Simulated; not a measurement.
HCl: geometry relaxation

HCl, computed with RKS PBE0-D4/def2-TZVP.

Figures and captions count atoms from 1; the log counts them from 0 in places.

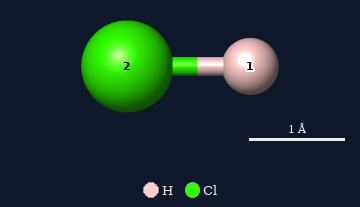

**Figure 1.** The input geometry (ball-and-stick view, seen on its broad side; atoms are numbered from 1 in the order of the input).

**Key numbers**

| quantity | value |
| --- | --- |
| outcome | converged |
| total energy | −12535.3211 eV |
| mean-field energy | −12535.3165 eV |
| dispersion energy | −0.0046 eV |
| SCF solution under orbital rotations | stable |
| largest force (length of the vector) at the end | 0.003 eV/Å |
| dipole moment | 1.26 D |
| hardware | 8 threads of Intel Xeon, 31 GiB of memory available, shared host |
| peak memory | 0.52 GiB |

**The input**
```yaml
crystal:
  periodic: [false, false, false]
  atoms:
    - {symbol: H, position_ang: [1.444455, 1.642656, 0.852848]}
    - {symbol: Cl, position_ang: [1.740062, 1.646023, 2.113250]}
basis:
  gaussian: {orbitals: def2-TZVP}
hamiltonian: {xc: pbe0, dispersion: d4}
relax: {f_tol: 0.005, max_steps: 200}
```

Launched with:
```bash
dft run in.yaml --threads 8 --pin off --events-out ev --progress --plain --max-ram 19148MiB
```

**The program's output**
```
Functional definition: PBE0
  name "PBE0"
  cite "Adamo & Barone, J. Chem. Phys. 110, 6158 (1999) doi:10.1063/1.478522"
  cite "Perdew, Burke & Ernzerhof, Phys. Rev. Lett. 77, 3865 (1996) doi:10.1103/PhysRevLett.77.3865"
  parent pbe
  parameter a = 0.25
  parameter kappa = 0.804
  parameter beta = 0.06672455060314922
  exchange = (1 - a)*pbe_x(kappa = kappa, mu = beta*pi^2/3) + a*exact_x
  correlation = pbe_c(beta = beta)
312 factors; their error is unknown
mean field evaluation 1: about -12535.0543 eV, gradient 9.4e0 eV
mean field evaluation 2: about -12535.1323 eV, gradient 8.8e0 eV
mean field evaluation 4: about -12535.2739 eV, gradient 2.3e-1 eV
mean field evaluation 8: about -12535.3125 eV, gradient 6.0e-4 eV
mean field -12535.31254953 eV, -460.6642394551 hartree, gradient 4.2e-5 eV, S^2 0.000000; 0 other end points of the search recorded, 0 dependent functions left out
the calculation of the forces begins
reference -12535.31256495 eV, -460.6642400220 hartree; 9, 9 occupied and 34, 34 virtual orbitals, 312 factors
relax step   1: F+E_penalty+E_count = -12535.31713974 eV  Δ(F+E_penalty+E_count) = +0.000e0 eV  max|allowed force component| = 4.753e-1 eV/Å  Δτ_max = 0.0000 Å  (21 SCF iters, accepted)
these checks for a lower state are left out or cut short: starts, cluster_reference, orbital_swaps, neighbouring_geometries, increment
312 factors; their error is unknown
mean field evaluation 16: about -12535.3158 eV, gradient 9.4e-6 eV
mean field -12535.31582384 eV, -460.6643597838 hartree, gradient 9.7e-6 eV, S^2 0.000000; 0 other end points of the search recorded, 0 dependent functions left out
the calculation of the forces begins
reference -12535.31583922 eV, -460.6643603489 hartree; 9, 9 occupied and 34, 34 virtual orbitals, 312 factors
relax step   2: F+E_penalty+E_count = -12535.32040670 eV  Δ(F+E_penalty+E_count) = -3.267e-3 eV  max|allowed force component| = 1.943e-1 eV/Å  Δτ_max = 0.0047 Å  (24 SCF iters, accepted)
these checks for a lower state are left out or cut short: starts, cluster_reference, orbital_swaps, neighbouring_geometries, increment
312 factors; their error is unknown
mean field -12535.31645811 eV, -460.6643830930 hartree, gradient 1.0e-5 eV, S^2 0.000000; 0 other end points of the search recorded, 0 dependent functions left out
the calculation of the forces begins
reference -12535.31647346 eV, -460.6643836568 hartree; 9, 9 occupied and 34, 34 virtual orbitals, 312 factors
relax step   3: F+E_penalty+E_count = -12535.32103589 eV  Δ(F+E_penalty+E_count) = -6.292e-4 eV  max|allowed force component| = 5.092e-3 eV/Å  Δτ_max = 0.0032 Å  (25 SCF iters, accepted)
these checks for a lower state are left out or cut short: starts, cluster_reference, orbital_swaps, neighbouring_geometries, increment
312 factors; their error is unknown
mean field evaluation 32: about -12535.3165 eV, gradient 2.4e-5 eV
mean field -12535.31645821 eV, -460.6643830965 hartree, gradient 2.4e-5 eV, S^2 0.000000; 0 other end points of the search recorded, 0 dependent functions left out
the calculation of the forces begins
reference -12535.31647355 eV, -460.6643836604 hartree; 9, 9 occupied and 34, 34 virtual orbitals, 312 factors
relax step   4: F+E_penalty+E_count = -12535.32103619 eV  Δ(F+E_penalty+E_count) = -2.951e-7 eV  max|allowed force component| = 2.795e-3 eV/Å  Δτ_max = 0.0001 Å  (16 SCF iters, accepted)
```

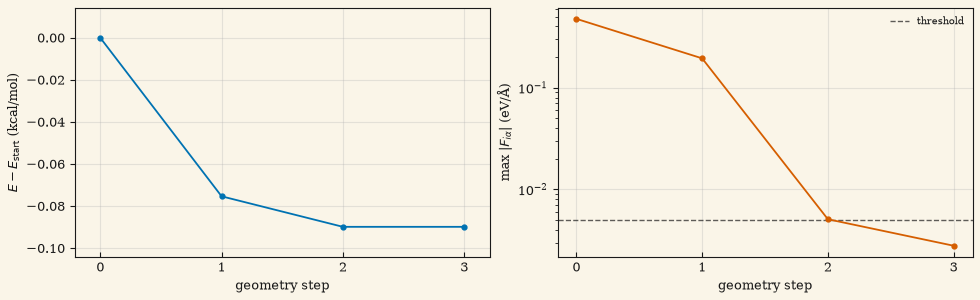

**Figure 2.** Progress of the relaxation, step by step (the first geometry is step 0 here and step 1 in the log). Over 3 geometry steps the energy falls by 0.09 kcal/mol. Largest force component: 0.48 eV/Å at the start, 0.0028 eV/Å at the end. The largest moves after the best rigid fit, 0.008 Å, are those of H1 and Cl2. Largest moves by element: Cl 0.008 Å, H 0.008 Å. Among the contacts that change: H1–Cl2 1.295 → 1.279 Å. (Atoms are counted from 1 in the order of the input.)

```
312 factors; their error is unknown
mean field -12535.31645821 eV, -460.6643830965 hartree, gradient 3.0e-5 eV, S^2 0.000000; 1 other end points of the search recorded, 0 dependent functions left out
the calculation of the forces begins
reference -12535.31647355 eV, -460.6643836604 hartree; 9, 9 occupied and 34, 34 virtual orbitals, 312 factors
Total energy: -12535.32105153 eV, -460.6645518980 hartree
Atom 0 at     1.446242     1.642676     0.860466 Å, force     0.000655     0.000007     0.002795 eV/Å
Atom 1 at     1.738275     1.646003     2.105632 Å, force    -0.000655    -0.000007    -0.002795 eV/Å
Dipole moment:    -0.059969    -0.000683    -0.255694 e Å
```

**Trajectory as extended XYZ (Å, eV, eV/Å), 4 frames, from step=1 to step=4**
```
2
Properties=species:S:1:pos:R:3:forces:R:3 step=1 energy=-12535.31714
H     1.4445    1.6427    0.8528    0.1115   0.0013   0.4753
Cl    1.7401    1.6460    2.1132   -0.1115  -0.0013  -0.4753
2
Properties=species:S:1:pos:R:3:forces:R:3 step=2 energy=-12535.32041
H     1.4455    1.6427    0.8575    0.0456   0.0005   0.1943
Cl    1.7390    1.6460    2.1086   -0.0456  -0.0005  -0.1943
2
Properties=species:S:1:pos:R:3:forces:R:3 step=3 energy=-12535.32104
H     1.4463    1.6427    0.8606   -0.0012   0.0000  -0.0051
Cl    1.7382    1.6460    2.1055    0.0012   0.0000   0.0051
2
Properties=species:S:1:pos:R:3:forces:R:3 step=4 energy=-12535.32104
H     1.4462    1.6427    0.8605    0.0007   0.0000   0.0028
Cl    1.7383    1.6460    2.1056   -0.0007   0.0000  -0.0028
```

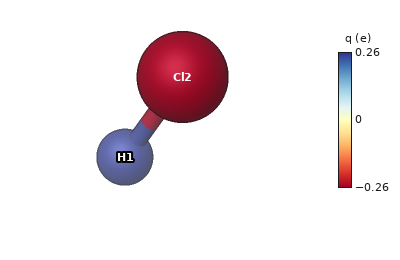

**Figure 3.** Mulliken charges, as the colour of each atom (ball-and-stick view, seen at an oblique angle; atoms are numbered from 1 in the order of the input; Mulliken charges depend strongly on the basis). By element: H +0.25 and Cl −0.25 e.

The PBE0-D4/def2-TZVP relaxation behind this (2 atoms in its input) needed 0.3 s (wall time) on 8 threads of Intel Xeon 6975P-C. The machine was shared with other jobs. The program was a development build.
